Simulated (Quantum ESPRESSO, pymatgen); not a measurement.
# The cell of ZnO by three functionals, against the measured one

Zincite (ZnO) in the hexagonal space group P6₃mc, a = 3.249 Å and c = 5.206 Å, as measured (doi:10.1107/S1600576714003379). The cell and the atoms were relaxed at zero pressure with three functionals in Quantum ESPRESSO.

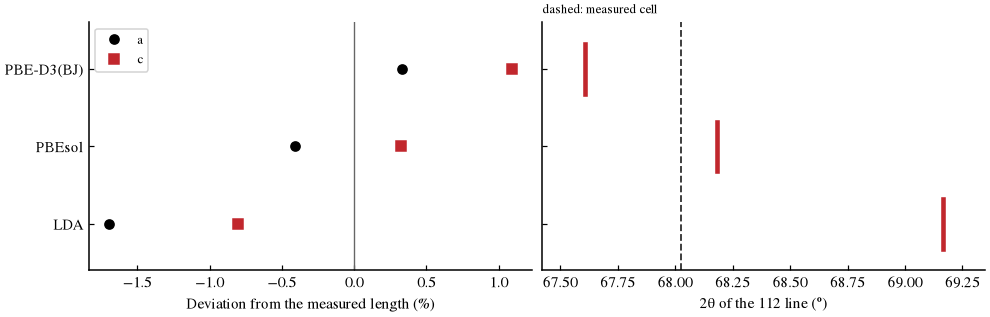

PBEsol comes closest to the measured volume (−0.5 %); LDA gives the smallest cell (−4.1 %) and PBE-D3(BJ) the largest (+1.8 %). In a powder pattern that matters: with Cu Kα radiation (1.5418 Å) the (112) line stands at 68.02° for the measured cell and between 67.61° and 69.16° for the computed ones. The computed cells leave out thermal expansion and zero-point motion, which usually make a real cell slightly larger; it was measured at 298 K.

| functional | a (Å) | c (Å) | volume (%) |
| --- | --- | --- | --- |
| measured | 3.249 | 5.206 |  |
| LDA | 3.194 | 5.164 | −4.1 |
| PBEsol | 3.236 | 5.223 | −0.5 |
| PBE-D3(BJ) | 3.260 | 5.263 | +1.8 |

Run times and hardware (ZnO), on shared hosts:

| program | run | level | atoms | k-mesh | cutoff | hardware | wall time |
| --- | --- | --- | --- | --- | --- | --- | --- |
| pymatgen | X-ray powder pattern | – | – | – | – | 3 threads of Intel Xeon at 2.80GHz (Skylake/Cascade Lake) | 2.1 s |
| Quantum ESPRESSO's pw.x | cell relaxation | PBE-D3(BJ) | 4 | 9×9×5 | 544.2 eV | 4 MPI ranks of Arm Neoverse V2 | 34 s |
| Quantum ESPRESSO's pw.x | cell relaxation | PBEsol | 4 | 9×9×5 | 544.2 eV | 4 MPI ranks of Arm Neoverse V2 | 33 s |
| Quantum ESPRESSO's pw.x | cell relaxation | LDA | 4 | 9×9×5 | 544.2 eV | 4 MPI ranks of Arm Neoverse V2 | 39 s |

[This study's Quantum ESPRESSO runs used version 7.5.]
